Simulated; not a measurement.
**Single-point calculation, with input and output: C**

The run: single-point calculation of C (slab, 10 atoms in the cell). Method and program: DFT, PBEsol, plane waves, PAW, no spin polarisation.

The structure derives from a Materials Project entry.

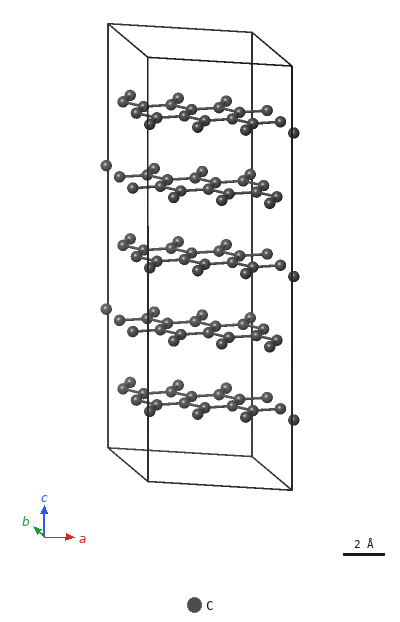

The structure as given in the input (ball-and-stick view of the 3 × 3 repeat of the cell, with the vacuum cut short, seen slightly off an axis). Near neighbours in the crystal (not all of them lie inside the picture): C has 3 C at 1.42 Å.

## Results in brief

- outcome: converged
- electrons treated: 40
- free energy: −2466.8908 eV
- Fermi energy: 2.077 eV
- gap on the k-point mesh: none (metallic)
- largest force (length of the vector): 0.002 eV/Å
- hardware: 1 thread of Intel Xeon @ 2.70GHz, 189 GiB of memory available, shared host
- wall time: 33 s
- peak memory: 0.5 GiB

## Remarks

Settings chosen away from the usual ones: scf.initial_density.chi_scale set to 0.0.

## The input
```yaml
crystal:
  lattice:
    - [2.459160785, 0.0, 0.0]
    - [-1.2295803925, 2.1291862897, 0.0]
    - [0.0, 0.0, 29.6464232427]
  atoms:
    - { symbol: C, position: [0.0833204452, 0.1666408905, 0.252981614] }
    - { symbol: C, position: [0.4166795547, 0.8333591095, 0.252981614] }
    - { symbol: C, position: [0.5833204452, 0.1666408905, 0.376489622] }
    - { symbol: C, position: [0.9166795548, 0.8333591095, 0.376489622] }
    - { symbol: C, position: [0.0833204452, 0.1666408905, 0.5] }
    - { symbol: C, position: [0.4166795547, 0.8333591095, 0.5] }
    - { symbol: C, position: [0.5833204452, 0.1666408905, 0.6235080081] }
    - { symbol: C, position: [0.9166795548, 0.8333591095, 0.6235080081] }
    - { symbol: C, position: [0.0833204452, 0.1666408905, 0.747018386] }
    - { symbol: C, position: [0.4166795547, 0.8333591095, 0.747018386] }
basis:
  ecutwfc: 420
kpoints:
  mp_grid: { grid: [15, 15, 1] }
hamiltonian:
  xc: pbesol
scf:
  occupations: { method: gaussian, width: 0.1 }
  initial_density: { chi_scale: 0.0 }
output:
  forces: true
  eigenvalues: true
efield:
  axis: 3
  dipole_correction: true
  ramp_width: 0.04
```

Launch command:
```bash
dft run input.yaml --threads 1 --pin off --max-ram 2560MiB --backend cpu --events-out ev --progress --plain --runs-dir out
```

## The program's output
```
Engine: dft, x86_64-unknown-linux-gnu
Pseudopotentials: kind: paw
Pseudopotential: C, paw, valence charge 4, recommended cutoff 420 eV (normal), C.paw
Functional definition: PBEsol
  exchange = pbesol_x
  correlation = pbesol_c
Crystal: 10 atoms, lattice volume = 155.229 Å³
Basis set: ecut = 420 eV, 2937 PW (Γ), exchange–correlation on 36×36×400 points (8 copies of the dense FFT grid, shifted against one another)
Bands: 30, of which v1, the nominal top of the filled ones, is band 20 counted from 1 (19 counted from 0)
Symmetry: 4 space group operations
k-points: 64 of 225
Non-local potential: C, projectors of the file, l = 0: 2, l = 1: 2, l = 2: 1
PAW form: soft (Blöchl's): semilocal exchange-correlation on the pseudo side does not see the compensation charge
PAW frozen core: C, regenerated for the run's functional, and the local potential with it (the file was generated under x = pbe(κ = 0.804, μ = 0.2195149727645171), c = pbe(β = 0.06672455060314922))
PAW one-centre angular grid: C, 110 points (default); XC on 64 Gauss nodes
Initial density: superposition of atomic densities (chi_scale 0, normalization cell)
Initial wavefunctions: pseudopotential atomic-orbital guess
Functional: x = pbesol(κ = 0.804, μ = 0.12345679012345678), c = pbesol(β = 0.046)
SCF iter   1: F=—  HF=-2472.127705 eV  |F-HF|=—  |Δ(HF+E_count)|=         —  Δρ=9.74e-2  dr2=1.29e1  ethr=3.10e-3  p=-0.000 e·Å  D=-1.97e-9 V/Å  ΔV_dip=0.00 eV  dr2_dipole=1.74e-8  V_vac-E_F(+/−)=8.26/8.26 eV  ⟨swp⟩=9.6  Hψ=11673  notcnv=0  defer=9
efield: sawtooth ramp at fractional position 0.9800 (placed from the atoms, in the widest stretch of the axis that holds none; the zero of the levels goes with the place), width 0.0400; the density the first Hamiltonian is built on has a dipole p = -0.000 e·Å; the dipole correction subtracts the counter field D = -1.97e-9 V/Å, which shifts the + side's vacuum level by +0.00 eV against the − side's; the planar-averaged density in the ramp window peaks in size at 4.4e-7 e/Å³
preconditioner: auto → LDOS  [metal: Δε(μ)=0.055 eV  Ē_g=16.360 eV  σ=0.100 eV  W_gap=0.29  n_scr=20 (ndim 8)  ℏωp=18.8 eV  f_vac=0.377  D(μ)=0.48/eV (n_scr^D=6)  β→1.0]
SCF iter   2: F=—  HF=-2467.748394 eV  |F-HF|=—  |Δ(HF+E_count)|=    4.38e0  Δρ=3.44e-2  dr2=1.92e0  ethr=3.10e-3  p=-0.000 e·Å  D=-5.59e-5 V/Å  ΔV_dip=0.00 eV  dr2_dipole=3.43e-8  V_vac-E_F(+/−)=2.92/2.92 eV  ⟨swp⟩=5.3  Hψ=6641  notcnv=0  defer=265
SCF iter   3: F=—  HF=-2466.894253 eV  |F-HF|=—  |Δ(HF+E_count)|=   8.54e-1  Δρ=1.81e-3  dr2=9.65e-3  ethr=3.10e-3  p=-0.000 e·Å  D=-8.01e-6 V/Å  ΔV_dip=0.00 eV  dr2_dipole=7.79e-8  V_vac-E_F(+/−)=4.49/4.49 eV  ⟨swp⟩=3.1  Hψ=4116  notcnv=0  defer=284
SCF iter   4: F=—  HF=-2466.892362 eV  |F-HF|=—  |Δ(HF+E_count)|=   1.89e-3  Δρ=8.80e-4  dr2=6.20e-3  ethr=2.41e-5  p=0.000 e·Å  D=9.54e-6 V/Å  ΔV_dip=-0.00 eV  dr2_dipole=8.06e-9  V_vac-E_F(+/−)=4.26/4.26 eV  ⟨swp⟩=3.2  Hψ=3767  notcnv=0  defer=274
SCF iter   5: F=—  HF=-2466.890853 eV  |F-HF|=—  |Δ(HF+E_count)|=   1.51e-3  Δρ=1.60e-4  dr2=2.19e-5  ethr=1.55e-5  p=-0.000 e·Å  D=-3.53e-6 V/Å  ΔV_dip=0.00 eV  dr2_dipole=1.19e-9  V_vac-E_F(+/−)=4.33/4.33 eV  ⟨swp⟩=2.2  Hψ=2605  notcnv=0  defer=274
SCF iter   6: F=—  HF=-2466.890848 eV  |F-HF|=—  |Δ(HF+E_count)|=   5.12e-6  Δρ=3.38e-5  dr2=1.37e-6  ethr=5.48e-8  p=0.000 e·Å  D=8.96e-8 V/Å  ΔV_dip=-0.00 eV  dr2_dipole=1.18e-10  V_vac-E_F(+/−)=4.32/4.32 eV  ⟨swp⟩=2.4  Hψ=3381  notcnv=0  defer=275
SCF iter   7: F=-2466.890848 eV  HF=-2466.890848 eV  |F-HF|=3.02e-8  |Δ(HF+E_count)|=   5.72e-7  Δρ=6.48e-6  dr2=5.49e-8  ethr=2.50e-10  p=0.000 e·Å  D=2.16e-7 V/Å  ΔV_dip=-0.00 eV  dr2_dipole=2.52e-11  V_vac-E_F(+/−)=4.32/4.32 eV  ⟨swp⟩=32.9  Hψ=16850  notcnv=0
the search or the solves at the SCF's close seem to have found levels that the self-consistency loop had missed (the run counts 4). By its estimate they hold under 1e-12 electrons; where the run keeps them, the occupations were computed again with them
SCF 1 converged in 7 iterations: F = -2466.890848 eV  dr2 = 5.49e-8
  greatest PAW one-centre occupation: 0.672 electrons in one spin orbital (limit 2), on the C atom at site 5 (counted from 0), in its partial waves of l = 0
SCF converged after 7 iterations
Free energy (F): -2466.890848 eV
Harris-Foulkes:  -2466.890848 eV  (|F-HF|=3.02e-8)
Internal energy: -2466.888917 eV  (E = F + TS)
E sigma→0 (E₀):  -2466.889882 eV
Entropy (-TS):   -0.001932 eV (-0.193 meV/atom)
Fermi energy:    2.076509 eV
Dipole field:    D = 0.000008 V/Å  (p = 0.000007 e·Å, saw-weighted, corrected)
Work function:   Φ+ = 4.3178 eV   Φ− = 4.3180 eV
Levels:          The Fermi level and band energies are counted from a zero that moves with the ramp; work functions are not
--- Per-component energies (eV) ---
  E_band       = -282.923781
  E_kinetic    = 908.132253
  E_local      = -22886.783186  (includes V_loc(G=0)·N_el)
  E_nonlocal   = 274.181035
  E_hartree    = 11041.188452
  E_xc         = -475.798162
  E_vxc        = -591.300134  (∫ρ·V_xc dr)
  E_paw        = -954.814503  (= ΣΔE_a)
  E_vpaw       = -69.523580  (= ΣTr[D̂ρ^β])
  E_aug_tail   = 0.000084  (compensation charges beyond the density's cutoff)
  E_efield     = 0.000000  (sawtooth field / dipole correction)
  E_vefield    = 0.000000  (∫n·V_field dr)
  E_ewald      = 9626.794106
  E_core_change = 0.211005  (= ΣΔE_core)
  E_smearing   = -0.001932  (= −TS)
  E_closure    = -0.000000  (closes the sum)
  Σ components = -2466.890848   (vs F -2466.890848, Δ=0.00e0)
--- Forces (eV/Å), atoms counted from 1 ---
  atom   1  C      0.00000000     0.00188803     0.00050224
  atom   2  C      0.00000000    -0.00188803     0.00050224
  atom   3  C      0.00000000     0.00062421    -0.00068407
  atom   4  C      0.00000000    -0.00062421    -0.00068407
  atom   5  C      0.00000000     0.00048838    -0.00001573
  atom   6  C      0.00000000    -0.00048838    -0.00001573
  atom   7  C      0.00000000     0.00062440     0.00069404
  atom   8  C      0.00000000    -0.00062440     0.00069404
  atom   9  C      0.00000000     0.00188828    -0.00050224
  atom  10  C      0.00000000    -0.00188828    -0.00050224
  max |Σ_I F_I| component: 1.15e-5 eV/Å
--- Band table (eV; the first three rows and the last of 64) ---
  k-point 0: bands = ["-17.5267", "-17.5017", "-17.4652", "-17.4259", "-17.3956", "-6.1501", "-5.9413", "-5.6398", "-5.3163", "-5.0629", "-0.9230", "-0.9224", "-0.9174", "-0.9170", "-0.9170", "-0.9124", "-0.9116", "-0.9098", "-0.9086", "-0.9085", "5.4979", "5.6735", "6.1267", "6.9616", "6.9956", "8.3772", "8.3998", "9.9105", "10.2574", "10.4229"]
  k-point 1: bands = ["-17.4207", "-17.3959", "-17.3596", "-17.3207", "-17.2905", "-6.0211", "-5.8132", "-5.5129", "-5.1908", "-4.9387", "-1.3433", "-1.3430", "-1.3383", "-1.3351", "-1.3324", "-1.1494", "-1.1487", "-1.1437", "-1.1384", "-1.1343", "5.6363", "5.8141", "6.2647", "7.1043", "7.1295", "8.5054", "8.5382", "10.0258", "10.3782", "10.4906"]
  k-point 2: bands = ["-17.1034", "-17.0792", "-17.0437", "-17.0055", "-16.9760", "-5.6361", "-5.4308", "-5.1343", "-4.8167", "-4.5684", "-2.4779", "-2.4767", "-2.4714", "-2.4652", "-2.4599", "-1.7230", "-1.7220", "-1.7169", "-1.7111", "-1.7064", "6.0514", "6.2359", "6.6787", "7.5310", "7.5322", "8.8878", "8.9522", "10.3348", "10.4591", "10.5133"]
  k-point 63: bands = ["-13.7085", "-13.6906", "-13.6636", "-13.6341", "-13.6112", "-8.1415", "-8.1318", "-8.1159", "-8.0977", "-8.0832", "-6.2580", "-6.2521", "-6.2412", "-6.2281", "-6.2176", "-1.6421", "-1.4809", "-1.2516", "-1.0112", "-0.8271", "5.2515", "5.3651", "5.5275", "5.6986", "5.8296", "10.5163", "10.7618", "11.1025", "11.6496", "12.0685"]
```

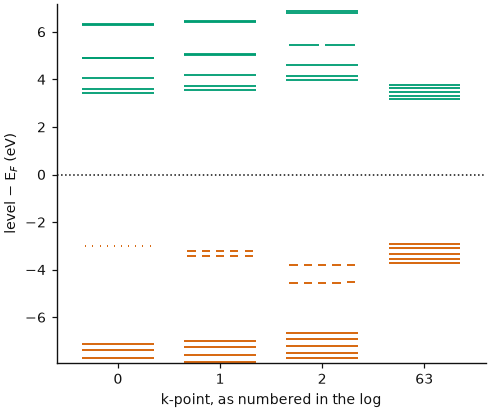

Kohn–Sham levels near the Fermi level (dotted) at the few k-points that the log prints; levels within 0.02 eV of each other stand side by side. The system is metallic on the full mesh.
